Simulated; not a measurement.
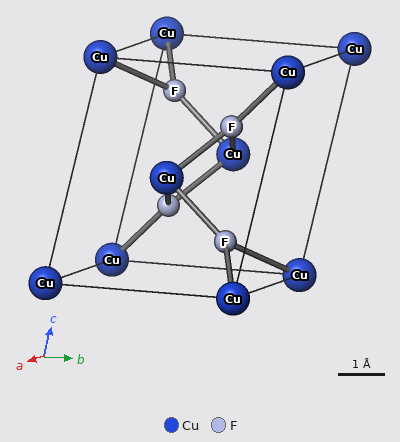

Fig. 1: The starting structure (ball-and-stick view of the cell of the calculation, seen slightly off an axis). An atom can appear more than once, as a periodic image.

# Run report: CuF2, geometry relaxation (part 1 of 2)

System: CuF2 (6 atoms in the cell).
Method: DFT r2SCAN + D4+U, scalar-relativistic, plane waves, PAW, Ueff = 2 eV on Cu d, spin-polarised.

The structure derives from an entry of the Crystallography Open Database. Figures and captions count atoms from 1; the log counts them from 0 in places.

### Input file
```yaml
crystal:
  lattice:
    - [3.3406033002, -1.0088e-06, 0.0137291923]
    - [-1.393e-06, 4.5411263062, -2.356e-06]
    - [-2.7778622431, -1.5226e-06, 4.5638858314]
  atoms:
    - { symbol: Cu, position: [0.0, 0.0, 0.0], spin: 0.82 }
    - { symbol: Cu, position: [0.0, 0.5, 0.5], spin: -0.82 }
    - { symbol: F, position: [0.2532609102, 0.3067629648, 0.2871431311] }
    - { symbol: F, position: [0.7467392814, 0.8067625471, 0.2128570129] }
    - { symbol: F, position: [0.7467390898, 0.6932370352, 0.7128568689] }
    - { symbol: F, position: [0.2532607186, 0.1932374529, 0.7871429871] }
basis:
  ecutwfc: 500
  ecutrho_ratio: 4
kpoints:
  mp_grid: { grid: [8, 6, 6] }
hamiltonian:
  xc: r2scan
  dispersion: d4
  hubbard: { sites: [{ species: Cu, l: d, u_eff: 2.0 }] }
scf:
  occupations: { method: gaussian, width: 0.05 }
  lower_state_search: "off"
output:
  forces: true
  stress: true
  eigenvalues: true
  populations: true
magnetization:
  spin_polarized: true
relax:
  f_tol: 0.02
  max_steps: 40
  cell: { stress_tol: 0.2, fix: [volume] }
checkpoint:
  read: start.run
  write: ck
  compress: false
  write_wavefunctions: false
  write_every: 100000
```

Launched with:
```bash
dft run input.yaml --threads 4 --pin off --max-ram 8192MiB --backend cpu --events-out ev --progress --plain --runs-dir out
```

### The program's output
```
checkpoint.read: the saved state has a plane-wave cutoff of 420 eV and this run 500 eV. It starts from the saved density, and keeps saved orbitals only where an evaluate: run saved them
Warning: checkpoint.read: basis.xc_grid differs: saved 2, current 4 (points along each axis for each point of the dense box; where the key is left out runs that use forces, runs that use the stress, dielectric runs by a finite field, finite-displacement phonons, runs of phonons.displacement_patterns under a GGA or a meta-GGA, phonons by method: dfpt, dielectric runs by the response, runs on support functions, runs on PAW files under a meta-GGA or a hybrid on one, runs at kind: all_electron or under a hybrid on a GGA, runs under a text's formulas of a gradient, and runs on PAW files that evaluate rPW86 or Becke's exchange or LYP's correlation can take a finer level, which can go by the root key accuracy; a number is taken as typed: the saved number, typed, holds this deck to the state's level, where the deck is accepted there); the SCF iterates at this deck's level from the saved density; a trajectory continued from that state goes on on another energy surface; basis.xc_grid: 2, typed and accepted, keeps it on the saved one
Warning: checkpoint.read: hamiltonian.xc differs: saved pbe, current r2scan; the SCF iterates under this deck's functional from the saved state
Warning: checkpoint.read: the saved state's DFT+U term is not this run's: site 0 `u_ev`: saved 4, current 2. As far as this difference goes, the run starts from the state. It converges under its own deck, and can end on the saved state's solution where another lies lower in energy: compare its result with that of a run that reads no state
Cu: projections on atomic orbitals take those of the free atom [Ne] 3s2 3p6 3d10 4s1, of charge +0.00 (hamiltonian.pseudopotentials.projection_atoms); the dataset's partial waves leave at most 2.0e-6 of an orbital's norm unspanned inside its sphere
F: projections on atomic orbitals take those of the free atom [He] 2s2 2p5, of charge +0.00 (hamiltonian.pseudopotentials.projection_atoms); the dataset's partial waves leave at most 1.6e-8 of an orbital's norm unspanned inside its sphere
Engine: dft, aarch64-unknown-linux-gnu
Pseudopotentials: kind: paw
Pseudopotential: Cu, paw, valence charge 19, recommended cutoff 500 eV (meta_gga), Cu.paw
Pseudopotential: F, paw, valence charge 7, recommended cutoff 500 eV (meta_gga), F.paw
Functional definition: r2SCAN
  parameter k0 = 0.174
  parameter k1 = 0.065
  parameter a1 = 4.9479
  exchange = r2scan_x(k0 = k0, k1 = k1, a1 = a1)
  correlation = r2scan_c
Crystal: 6 atoms, lattice volume = 69.408 Å³
Basis set: ecut = 500 eV, 1767 PW (Γ), exchange–correlation on 100×144×160 points (64 copies of the dense FFT grid, shifted against one another)
Bands: 41, of which v1, the nominal top of the filled ones, is band 33 counted from 1 (32 counted from 0)
Symmetry: 2 space group operations
Space group: P-1 (ITA 2), of the structure as read, at distance tolerance 4.1e-5 Å
Magnetic group: BNS 14.79 (UNI 86), of the structure as read, at distance tolerance 4.1e-5 Å
k-points: 148 of 288
Non-local potential: Cu, projectors of the file, l = 0: 3, l = 1: 2, l = 2: 3, l = 3: 1
Non-local potential: F, projectors of the file, l = 0: 2, l = 1: 2, l = 2: 1
PAW form: soft (Blöchl's): semilocal exchange-correlation on the pseudo side does not see the compensation charge
PAW frozen core: Cu, regenerated for the run's functional (the file was generated under x = pbe(κ = 0.804, μ = 0.2195149727645171), c = pbe(β = 0.06672455060314922))
PAW frozen core: F, regenerated for the run's functional (the file was generated under x = pbe(κ = 0.804, μ = 0.2195149727645171), c = pbe(β = 0.06672455060314922))
PAW one-centre angular grid: Cu, 590 points (default); XC on 160 Gauss nodes
PAW one-centre angular grid: F, 302 points (default); XC on 160 Gauss nodes
Initial density: read from a saved state, or passed on in memory by an earlier SCF of this step, an earlier step, the calling program or the single point that the run made first
Starting moments: Σ|m| = 1.64 μB on 2 of 6 sites; this step starts from the density that it was given
Initial wavefunctions: pseudopotential atomic-orbital guess
Functional: x = r2scan, c = r2scan; τ floored in thin density (d = 2e-4 eV/Å³)
iter 1 solved again at ethr=1.43e-4 eV; its pass at ethr=3.10e-3 eV (dr2=9.44e-2 eV) is discarded
SCF iter   1: F=-16500.711949 eV  HF=-16500.698465 eV  |F-HF|=1.35e-2  |Δ(HF+E_count)|=         —  Δρ=8.56e-3 (↑8.56e-3 ↓8.56e-3)  dr2=9.11e-2  dr2_τ=4.19e-2  dr2_m=8.27e-3  M=0.000 μB ∫|m|=1.906 μB  β_m=0.30  ethr=1.43e-4  ⟨swp⟩=1.9  Hψ=58918  notcnv=0
preconditioner: auto → Resta (q_TF=auto, 2.705 Å⁻¹)  ε∞=4.4  [insulator: Δε(μ)=2.093 eV  Ē_g=17.114 eV  σ=0.050 eV  W_gap=1.00  n_scr=22 (ndim 8)  ℏωp=31.5 eV  f_vac=0.175  D(μ)=0.00/eV (n_scr^D=0)  ε∞_Penn≈4.4]
spin=Collinear: Resta preconditioning applied to the charge; magnetization (m = ρ↑ − ρ↓) channel mixes plain (no charge-response kernel on spin).
SCF iter   2: F=-16500.749324 eV  HF=-16500.753058 eV  |F-HF|=3.73e-3  |Δ(HF+E_count)|=   5.46e-2  Δρ=4.87e-3 (↑4.87e-3 ↓4.87e-3)  dr2=2.66e-2  dr2_τ=7.28e-4  dr2_m=5.26e-3  M=0.000 μB ∫|m|=1.913 μB  β_m=0.30  ethr=1.38e-4  ⟨swp⟩=3.2  Hψ=25066  notcnv=0  κ⁻¹=1.0e0(r=1)
SCF iter   3: F=-16500.754636 eV  HF=-16500.754750 eV  |F-HF|=1.14e-4  |Δ(HF+E_count)|=   1.69e-3  Δρ=3.00e-3 (↑3.00e-3 ↓3.00e-3)  dr2=8.01e-3  dr2_τ=1.98e-4  dr2_m=2.09e-3  M=0.000 μB ∫|m|=1.916 μB  β_m=0.30  ethr=4.03e-5  ⟨swp⟩=2.0  Hψ=15698  notcnv=0  defer=6  κ⁻¹=8.5e-2(r=2)
SCF iter   4: F=-16500.755628 eV  HF=-16500.755670 eV  |F-HF|=4.11e-5  |Δ(HF+E_count)|=   9.19e-4  Δρ=1.29e-3 (↑1.29e-3 ↓1.29e-3)  dr2=1.10e-3  dr2_τ=6.27e-5  dr2_m=2.40e-4  M=0.000 μB ∫|m|=1.920 μB  β_m=0.30  ethr=1.21e-5  ⟨swp⟩=2.4  Hψ=19446  notcnv=0  defer=6  κ⁻¹=2.8e-3(r=3)
SCF iter   5: F=-16500.755772 eV  HF=-16500.755757 eV  |F-HF|=1.52e-5  |Δ(HF+E_count)|=   8.77e-5  Δρ=2.09e-4 (↑2.09e-4 ↓2.09e-4)  dr2=7.08e-5  dr2_τ=2.58e-6  dr2_m=6.45e-6  M=0.000 μB ∫|m|=1.923 μB  β_m=0.30  ethr=1.67e-6  ⟨swp⟩=2.7  Hψ=20950  notcnv=0  defer=6  κ⁻¹=4.7e-4(r=4)
SCF iter   6: F=-16500.755792 eV  HF=-16500.755774 eV  |F-HF|=1.79e-5  |Δ(HF+E_count)|=   1.69e-5  Δρ=1.66e-4 (↑1.66e-4 ↓1.66e-4)  dr2=3.75e-5  dr2_τ=1.37e-6  dr2_m=2.60e-6  M=0.000 μB ∫|m|=1.923 μB  β_m=0.30  ethr=1.07e-7  ⟨swp⟩=1.0  Hψ=12130  notcnv=0  defer=6  κ⁻¹=5.3e-5(r=5)
SCF iter   7: F=-16500.755807 eV  HF=-16500.755804 eV  |F-HF|=3.28e-6  |Δ(HF+E_count)|=   2.96e-5  Δρ=6.62e-5 (↑6.62e-5 ↓6.62e-5)  dr2=3.29e-6  dr2_τ=6.55e-8  dr2_m=1.08e-6  M=0.000 μB ∫|m|=1.923 μB  β_m=0.30  ethr=5.69e-8  ⟨swp⟩=2.8  Hψ=22072  notcnv=0  defer=6  κ⁻¹=5.4e-6(r=6)
SCF iter   8: F=-16500.755811 eV  HF=-16500.755807 eV  |F-HF|=4.47e-6  |Δ(HF+E_count)|=   3.14e-6  Δρ=5.56e-5 (↑5.56e-5 ↓5.56e-5)  dr2=1.50e-6  dr2_τ=4.84e-8  dr2_m=7.12e-7  M=0.000 μB ∫|m|=1.923 μB  β_m=0.30  ethr=4.98e-9  ⟨swp⟩=2.0  Hψ=18338  notcnv=0  defer=6  κ⁻¹=1.5e-6(r=7)
SCF iter   9: F=-16500.755816 eV  HF=-16500.755816 eV  |F-HF|=4.10e-7  |Δ(HF+E_count)|=   9.14e-6  Δρ=2.93e-5 (↑2.93e-5 ↓2.93e-5)  dr2=1.06e-6  dr2_τ=1.28e-8  dr2_m=1.54e-7  M=0.000 μB ∫|m|=1.923 μB  β_m=0.30  ethr=2.27e-9  ⟨swp⟩=2.0  Hψ=21898  notcnv=0  defer=6  κ⁻¹=1.9e-7(r=8)
SCF iter  10: F=-16500.755816 eV  HF=-16500.755815 eV  |F-HF|=1.01e-6  |Δ(HF+E_count)|=   9.16e-7  Δρ=2.41e-5 (↑2.41e-5 ↓2.41e-5)  dr2=4.35e-7  dr2_τ=1.71e-8  dr2_m=1.09e-7  M=0.000 μB ∫|m|=1.923 μB  β_m=0.30  ethr=1.61e-9  ⟨swp⟩=1.0  Hψ=12130  notcnv=0  defer=6  κ⁻¹=8.7e-7(r=8)
SCF iter  11: F=-16500.755818 eV  HF=-16500.755818 eV  |F-HF|=2.48e-7  |Δ(HF+E_count)|=   2.74e-6  Δρ=2.49e-5 (↑2.49e-5 ↓2.49e-5)  dr2=7.89e-7  dr2_τ=3.97e-9  dr2_m=5.79e-8  M=0.000 μB ∫|m|=1.923 μB  β_m=0.30  ethr=6.60e-10  ⟨swp⟩=2.0  Hψ=21898  notcnv=0  defer=6  κ⁻¹=1.1e-7(r=8)
SCF iter  12: F=-16500.755818 eV  HF=-16500.755818 eV  |F-HF|=1.45e-7  |Δ(HF+E_count)|=   4.47e-8  Δρ=1.64e-5 (↑1.64e-5 ↓1.64e-5)  dr2=3.50e-7  dr2_τ=1.90e-9  dr2_m=2.68e-8  M=0.000 μB ∫|m|=1.923 μB  β_m=0.30  ethr=6.60e-10  ⟨swp⟩=1.0  Hψ=12130  notcnv=0  defer=6  κ⁻¹=4.1e-7(r=8)
SCF iter  13: F=-16500.755818 eV  HF=-16500.755818 eV  |F-HF|=1.82e-8  |Δ(HF+E_count)|=   7.92e-8  Δρ=4.17e-6 (↑4.17e-6 ↓4.17e-6)  dr2=1.62e-8  dr2_τ=2.33e-10  dr2_m=1.31e-9  M=0.000 μB ∫|m|=1.923 μB  ethr=1.52e-10  ⟨swp⟩=2.8  Hψ=44886  notcnv=0
SCF 1 converged in 13 iterations: F = -16500.755818 eV  dr2 = 1.62e-8
  greatest PAW one-centre occupation: 1.000 electrons in one spin orbital (limit 2), on the Cu atom at site 0 (counted from 0), in its partial waves of l = 0
relax step   1: F+E_penalty+E_count = -16500.75581766 eV  Δ(F+E_penalty+E_count) = +0.000e0 eV  max|allowed force component| = 1.087e-1 eV/Å  Δτ_max = 0.0000 Å  P = -2.748 GPa  Ω = 69.408 Å³  fix = [volume]  reactions: volume -2.748 GPa  (13 SCF iters, dr2 threshold 1.00e-7 eV, accepted)
Basis set: ecut = 500 eV, 1763 PW (Γ), exchange–correlation on 100×144×160 points (64 copies of the dense FFT grid, shifted against one another)
Initial density: handed on by an earlier stage of this run
Initial wavefunctions: those handed on with the density
iter 1 solved again at ethr=5.77e-7 eV; its pass at ethr=3.10e-3 eV (dr2=3.81e-4 eV) is discarded
SCF iter   1: F=-16500.758390 eV  HF=-16500.756179 eV  |F-HF|=2.21e-3  |Δ(HF+E_count)|=         —  Δρ=7.75e-4 (↑7.75e-4 ↓7.75e-4)  dr2=3.65e-4  dr2_τ=3.01e-3  dr2_m=3.52e-5  M=0.000 μB ∫|m|=1.922 μB  β_m=0.30  ethr=5.77e-7  ⟨swp⟩=2.1  Hψ=53666  notcnv=0
preconditioner: auto → Resta (q_TF=auto, 2.705 Å⁻¹)  ε∞=4.4  [insulator: Δε(μ)=2.242 eV  Ē_g=16.990 eV  σ=0.050 eV  W_gap=1.00  n_scr=22 (ndim 8)  ℏωp=31.5 eV  f_vac=0.181  D(μ)=0.00/eV (n_scr^D=0)  ε∞_Penn≈4.4]
spin=Collinear: Resta preconditioning applied to the charge; magnetization (m = ρ↑ − ρ↓) channel mixes plain (no charge-response kernel on spin).
SCF iter   2: F=-16500.758615 eV  HF=-16500.758565 eV  |F-HF|=5.04e-5  |Δ(HF+E_count)|=   2.39e-3  Δρ=4.64e-4 (↑4.64e-4 ↓4.64e-4)  dr2=1.00e-4  dr2_τ=8.19e-6  dr2_m=1.97e-5  M=0.000 μB ∫|m|=1.922 μB  β_m=0.30  ethr=5.53e-7  ⟨swp⟩=2.0  Hψ=21904  notcnv=0  κ⁻¹=1.0e0(r=1)
SCF iter   3: F=-16500.758640 eV  HF=-16500.758607 eV  |F-HF|=3.36e-5  |Δ(HF+E_count)|=   4.23e-5  Δρ=2.66e-4 (↑2.66e-4 ↓2.66e-4)  dr2=2.99e-5  dr2_τ=2.66e-6  dr2_m=8.38e-6  M=0.000 μB ∫|m|=1.922 μB  β_m=0.30  ethr=1.52e-7  ⟨swp⟩=2.0  Hψ=19398  notcnv=0  κ⁻¹=8.9e-3(r=2)
SCF iter   4: F=-16500.758660 eV  HF=-16500.758650 eV  |F-HF|=9.60e-6  |Δ(HF+E_count)|=   4.35e-5  Δρ=9.00e-5 (↑9.00e-5 ↓9.00e-5)  dr2=3.62e-6  dr2_τ=1.71e-7  dr2_m=1.88e-6  M=0.000 μB ∫|m|=1.922 μB  β_m=0.30  ethr=4.54e-8  ⟨swp⟩=2.0  Hψ=19372  notcnv=0  κ⁻¹=2.8e-4(r=3)
SCF iter   5: F=-16500.758669 eV  HF=-16500.758664 eV  |F-HF|=4.88e-6  |Δ(HF+E_count)|=   1.37e-5  Δρ=6.13e-5 (↑6.13e-5 ↓6.13e-5)  dr2=1.60e-6  dr2_τ=3.88e-8  dr2_m=9.47e-7  M=0.000 μB ∫|m|=1.922 μB  β_m=0.30  ethr=5.49e-9  ⟨swp⟩=2.0  Hψ=19374  notcnv=0  κ⁻¹=5.5e-5(r=4)
SCF iter   6: F=-16500.758676 eV  HF=-16500.758674 eV  |F-HF|=2.16e-6  |Δ(HF+E_count)|=   9.72e-6  Δρ=3.90e-5 (↑3.90e-5 ↓3.90e-5)  dr2=6.53e-7  dr2_τ=1.83e-8  dr2_m=3.88e-7  M=0.000 μB ∫|m|=1.922 μB  β_m=0.30  ethr=2.42e-9  ⟨swp⟩=2.0  Hψ=21900  notcnv=0  κ⁻¹=2.9e-5(r=5)
iter 7 did not close the SCF: its close was put off for a magnetic moment that had not settled (scf_convergence_deferred on its scf_iter line)
SCF iter   7: F=-16500.758681 eV  HF=-16500.758680 eV  |F-HF|=5.52e-7  |Δ(HF+E_count)|=   6.34e-6  Δρ=2.44e-5 (↑2.44e-5 ↓2.44e-5)  dr2=2.80e-7  dr2_τ=1.25e-8  dr2_m=9.19e-8  M=0.000 μB ∫|m|=1.922 μB  β_m=0.30  ethr=9.09e-10  ⟨swp⟩=5.0  Hψ=51505  notcnv=0  κ⁻¹=2.8e-6(r=6)
SCF iter   8: F=-16500.758681 eV  HF=-16500.758681 eV  |F-HF|=1.50e-7  |Δ(HF+E_count)|=   1.29e-6  Δρ=9.35e-6 (↑9.35e-6 ↓9.35e-6)  dr2=4.63e-8  dr2_τ=1.26e-9  dr2_m=2.18e-8  M=0.000 μB ∫|m|=1.922 μB  ethr=4.24e-10  ⟨swp⟩=2.0  Hψ=35974  notcnv=0
SCF 2 converged in 8 iterations: F = -16500.758681 eV  dr2 = 4.63e-8
  greatest PAW one-centre occupation: 1.000 electrons in one spin orbital (limit 2), on the Cu atom at site 1 (counted from 0), in its partial waves of l = 0
relax step   2: F+E_penalty+E_count = -16500.75868147 eV  Δ(F+E_penalty+E_count) = -2.864e-3 eV  max|allowed force component| = 8.504e-2 eV/Å  Δτ_max = 0.0070 Å  P = -2.519 GPa  Ω = 69.408 Å³  energy of the carried Pulay correction = -6.490e-17 eV  fix = [volume]  reactions: volume -2.519 GPa  (8 SCF iters, dr2 threshold 6.00e-7 eV, accepted)
Basis set: ecut = 500 eV, 1765 PW (Γ), exchange–correlation on 100×144×160 points (64 copies of the dense FFT grid, shifted against one another)
iter 1 solved again at ethr=6.63e-6 eV; its pass at ethr=3.10e-3 eV (dr2=4.38e-3 eV) is discarded
SCF iter   1: F=-16500.759748 eV  HF=-16500.738074 eV  |F-HF|=2.17e-2  |Δ(HF+E_count)|=         —  Δρ=2.60e-3 (↑2.60e-3 ↓2.60e-3)  dr2=4.09e-3  dr2_τ=3.26e-2  dr2_m=3.47e-4  M=0.000 μB ∫|m|=1.919 μB  β_m=0.30  ethr=6.63e-6  ⟨swp⟩=2.2  Hψ=53378  notcnv=0
preconditioner: auto → Resta (q_TF=auto, 2.705 Å⁻¹)  ε∞=4.4  [insulator: Δε(μ)=2.315 eV  Ē_g=17.002 eV  σ=0.050 eV  W_gap=1.00  n_scr=22 (ndim 8)  ℏωp=31.5 eV  f_vac=0.182  D(μ)=0.00/eV (n_scr^D=0)  ε∞_Penn≈4.4]
spin=Collinear: Resta preconditioning applied to the charge; magnetization (m = ρ↑ − ρ↓) channel mixes plain (no charge-response kernel on spin).
SCF iter   2: F=-16500.762323 eV  HF=-16500.761840 eV  |F-HF|=4.83e-4  |Δ(HF+E_count)|=   2.38e-2  Δρ=1.51e-3 (↑1.51e-3 ↓1.51e-3)  dr2=1.06e-3  dr2_τ=8.64e-5  dr2_m=1.94e-4  M=0.000 μB ∫|m|=1.919 μB  β_m=0.30  ethr=6.19e-6  ⟨swp⟩=2.0  Hψ=23088  notcnv=0  κ⁻¹=1.0e0(r=1)
SCF iter   3: F=-16500.762612 eV  HF=-16500.762252 eV  |F-HF|=3.60e-4  |Δ(HF+E_count)|=   4.12e-4  Δρ=8.73e-4 (↑8.73e-4 ↓8.73e-4)  dr2=3.21e-4  dr2_τ=2.75e-5  dr2_m=8.65e-5  M=0.000 μB ∫|m|=1.919 μB  β_m=0.30  ethr=1.61e-6  ⟨swp⟩=1.3  Hψ=15372  notcnv=0  κ⁻¹=8.0e-3(r=2)
SCF iter   4: F=-16500.762875 eV  HF=-16500.762745 eV  |F-HF|=1.29e-4  |Δ(HF+E_count)|=   4.94e-4  Δρ=2.98e-4 (↑2.98e-4 ↓2.98e-4)  dr2=3.22e-5  dr2_τ=1.61e-6  dr2_m=2.22e-5  M=0.000 μB ∫|m|=1.919 μB  β_m=0.30  ethr=4.86e-7  ⟨swp⟩=2.0  Hψ=19410  notcnv=0  κ⁻¹=1.3e-4(r=3)
SCF iter   5: F=-16500.763000 eV  HF=-16500.762929 eV  |F-HF|=7.18e-5  |Δ(HF+E_count)|=   1.83e-4  Δρ=2.20e-4 (↑2.20e-4 ↓2.20e-4)  dr2=1.77e-5  dr2_τ=4.96e-7  dr2_m=1.31e-5  M=0.000 μB ∫|m|=1.919 μB  β_m=0.30  ethr=4.88e-8  ⟨swp⟩=2.0  Hψ=21752  notcnv=0  κ⁻¹=6.3e-5(r=4)
SCF iter   6: F=-16500.763122 eV  HF=-16500.763093 eV  |F-HF|=2.96e-5  |Δ(HF+E_count)|=   1.64e-4  Δρ=1.51e-4 (↑1.51e-4 ↓1.51e-4)  dr2=9.08e-6  dr2_τ=3.31e-7  dr2_m=5.73e-6  M=0.000 μB ∫|m|=1.920 μB  β_m=0.30  ethr=2.69e-8  ⟨swp⟩=2.0  Hψ=21904  notcnv=0  κ⁻¹=3.1e-5(r=5)
SCF iter   7: F=-16500.763192 eV  HF=-16500.763186 eV  |F-HF|=5.97e-6  |Δ(HF+E_count)|=   9.34e-5  Δρ=8.85e-5 (↑8.85e-5 ↓8.85e-5)  dr2=3.92e-6  dr2_τ=1.67e-7  dr2_m=1.27e-6  M=0.000 μB ∫|m|=1.920 μB  β_m=0.30  ethr=1.38e-8  ⟨swp⟩=2.0  Hψ=21904  notcnv=0  κ⁻¹=4.0e-6(r=6)
SCF iter   8: F=-16500.763202 eV  HF=-16500.763200 eV  |F-HF|=1.46e-6  |Δ(HF+E_count)|=   1.39e-5  Δρ=3.87e-5 (↑3.87e-5 ↓3.87e-5)  dr2=9.67e-7  dr2_τ=3.72e-8  dr2_m=2.90e-7  M=0.000 μB ∫|m|=1.920 μB  β_m=0.30  ethr=5.94e-9  ⟨swp⟩=2.0  Hψ=21900  notcnv=0  κ⁻¹=2.2e-6(r=7)
iter 9 did not close the SCF: its close was put off for a magnetic moment that had not settled (scf_convergence_deferred on its scf_iter line)
SCF iter   9: F=-16500.763204 eV  HF=-16500.763203 eV  |F-HF|=5.43e-7  |Δ(HF+E_count)|=   3.18e-6  Δρ=1.97e-5 (↑1.97e-5 ↓1.97e-5)  dr2=1.90e-7  dr2_τ=7.04e-9  dr2_m=7.39e-8  M=0.000 μB ∫|m|=1.920 μB  β_m=0.30  ethr=9.09e-10  ⟨swp⟩=5.1  Hψ=48623  notcnv=0  κ⁻¹=6.9e-7(r=8)
SCF iter  10: F=-16500.763204 eV  HF=-16500.763204 eV  |F-HF|=2.02e-7  |Δ(HF+E_count)|=   8.13e-7  Δρ=1.24e-5 (↑1.24e-5 ↓1.24e-5)  dr2=6.40e-8  dr2_τ=2.34e-9  dr2_m=3.29e-8  M=0.000 μB ∫|m|=1.920 μB  ethr=2.88e-10  ⟨swp⟩=1.3  Hψ=35356  notcnv=0
SCF 3 converged in 10 iterations: F = -16500.763204 eV  dr2 = 6.40e-8
```

The run behind this (6 atoms in its input) needed 2.6 min of wall time on 4 threads of Arm Neoverse V1, with a peak memory of 1.4 GiB. The host was shared, so the time is rough. The program was a development build.
